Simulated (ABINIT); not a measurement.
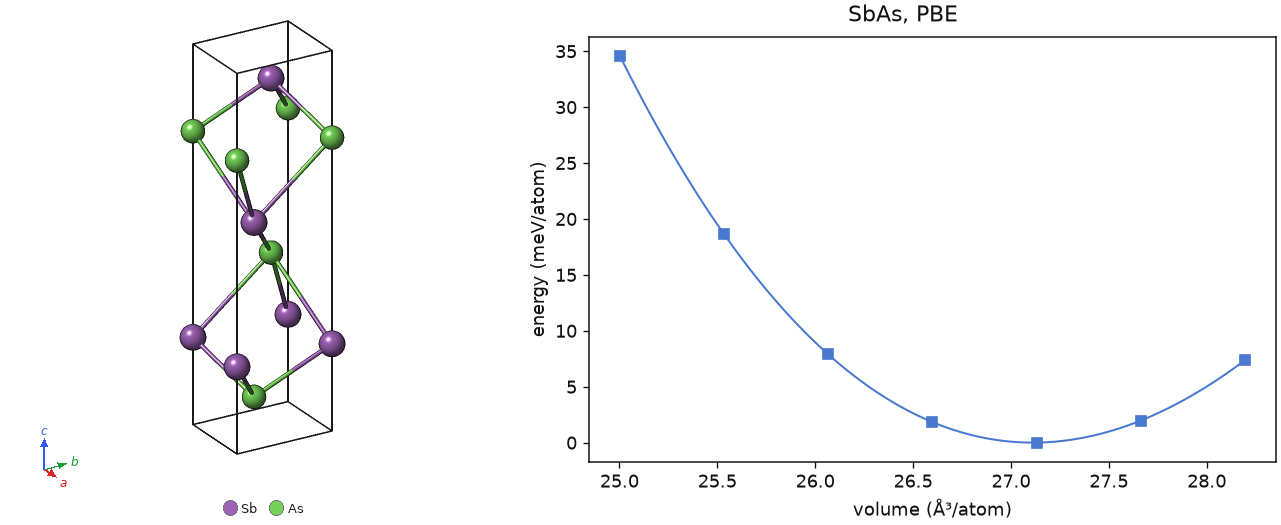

The plot gives the computed energy against volume for SbAs, space group R3m (No. 160). The conventional cell is drawn beside the plot.

Starting cell:
```xyz
2
Lattice="2.0327 1.1736 3.7166 -2.0327 1.1736 3.7166 0.0000 -2.3472 3.7166" Properties=species:S:1:pos:R:3 pbc="T T T"
Sb    0.0000    0.0000    8.5954
As    0.0000    0.0000    2.5544
```

How it was computed, with ABINIT 10.8.3: plane-wave DFT, no spin polarisation; energies at scaled volumes of the given cell, shape and fractions fixed, counted from the fit's minimum, third-order Birch-Murnaghan fit. Level: PBE.

k mesh 8×8×8; occupations Fermi–Dirac; smearing width 0.05 eV; potentials JTH PAW PBE v2.0; wave cutoff 435.4 eV; program settings ecut fine grid 870.764 eV.

From this curve and the settings, what does the calculation give for the pressure at the same points?

The pressure falls from 5.55 GPa at volume 25.00 Å³/atom to −2.18 GPa at 28.19 Å³/atom, and changes sign near 27.08 Å³/atom.

```tsv
volume (Å³/atom)	pressure (GPa)
25.00	5.55
25.53	3.91
26.07	2.42
26.60	1.08
27.13	-0.12
27.66	-1.20
28.19	-2.18
```

Note: pressures at fixed basis lie under the slope of the energies; shape and atomic fractions are frozen while scaling, which makes layered, chain and framework solids too stiff.

The PBE equation of state behind this (2 atoms in its input) needed 8.3 min on one thread of Intel Xeon at 2.5 GHz (Skylake/Cascade Lake). Launch command: `abinit run.abi > log 2>&1`. The host was shared with other jobs, which can slow a run.
